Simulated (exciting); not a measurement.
Consider LiLuO2, space group R-3m.

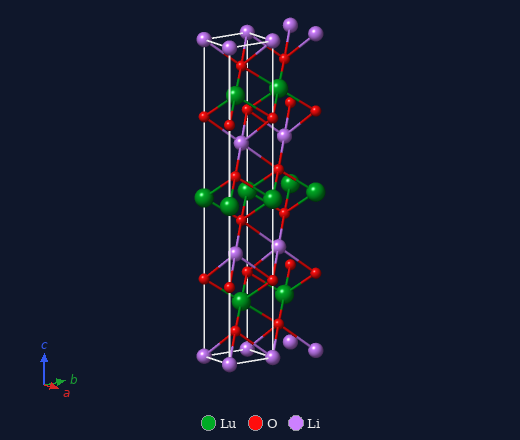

The structure (lutetium green, oxygen red, lithium purple). Bonds to atoms that aren't drawn are left out. 1×2×1 conventional cells are drawn. Some periodic images of atoms are drawn too.

```cif
data_structure
_symmetry_space_group_name_H-M 'P 1'
_symmetry_Int_Tables_number 1
_cell_length_a 5.3758
_cell_length_b 5.3758
_cell_length_c 5.3758
_cell_angle_alpha 35.456
_cell_angle_beta 35.456
_cell_angle_gamma 35.456
_cell_volume 46.71
loop_
_atom_site_label
_atom_site_type_symbol
_atom_site_fract_x
_atom_site_fract_y
_atom_site_fract_z
_atom_site_occupancy
Lu1 Lu 0.50000 0.50000 0.50000 1
O2 O 0.75611 0.75611 0.75611 1
O3 O 0.24389 0.24389 0.24389 1
Li4 Li 0.00000 0.00000 0.00000 1
```

Absorber: atom 1, with 6 O at 2.22 Å (octahedral, site symmetry -3m). Method: exciting, all-electron LAPW+lo, LDA, exchange and screened direct term (singlet BSE), 4×4×4 shifted k points, 24 conduction bands, |G+q| up to 3 bohr⁻¹ (2 in the exchange term), full RPA screening with nempty = 46, Lorentzian half width 2.34 eV.

**Question.** What does the Lu L₃ spectrum look like, and is there a bound core exciton?

Bound core exciton? Yes on this mesh: the first bright state (over 5 % of the brightest) lies at -1.71 eV from the Kohn–Sham onset and at -1.86 eV from the lowest bare transition of its own mesh. Maxima (height): 1.4 eV (1.00) and 20.1 eV (0.27).

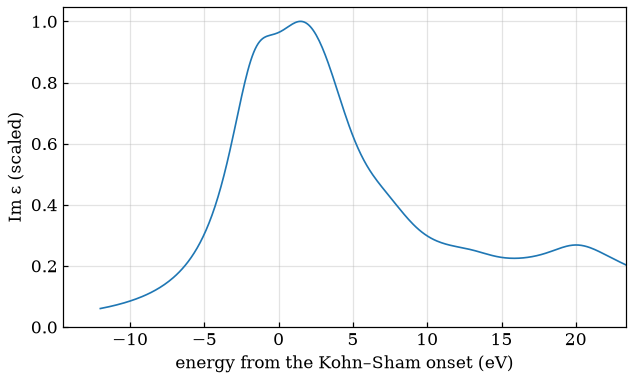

Energy from the Kohn–Sham onset, core level to the lowest empty state found on the meshes used; Im ε in relative units.

Binding energies aren't converged on 64 k points, and fine structure above the first lines is partly noise of the mesh. Exchange and the short-range direct term aren't converged in the kernel cutoff. The zero comes from the unshifted 4×4×4 ground-state mesh; it is exact only where the band minimum lies on that mesh. The conduction states carry no spin here, so the exchange coupling to the spinor core hole is only partly held. This core level is treated alone, with no coupling to its spin–orbit partner. The structure is a Materials Project entry, computed there, and may be a hypothetical form.

Measured cost of this study's runs, whether or not they are used above (exciting, LDA, LAPW, LiLuO2, 4 atoms, k-mesh 4×4×4), all on 4 MPI ranks of Arm Neoverse V1, shared host:

| run | empty bands | runs | wall time |
| --- | --- | --- | --- |
| SCF | – | 2 | 30 to 34 s each |
| core-level BSE | 24 | 1 | 19 min |

Each time is that of one step. Some steps read the files of earlier runs, which need not all be listed here.

[Banner, clock and machine lines of the logs are left out without a mark of their own.]

[Logs are printed without paths, hosts, clocks, repeated set-up lines and the standing remarks that a program may print on its own settings, such as how far it seeks lower states.]

[Hosts, paths, dates, database ids (printed as entryN), source tags and the programs' standing remarks are cut or masked in the printed files.]
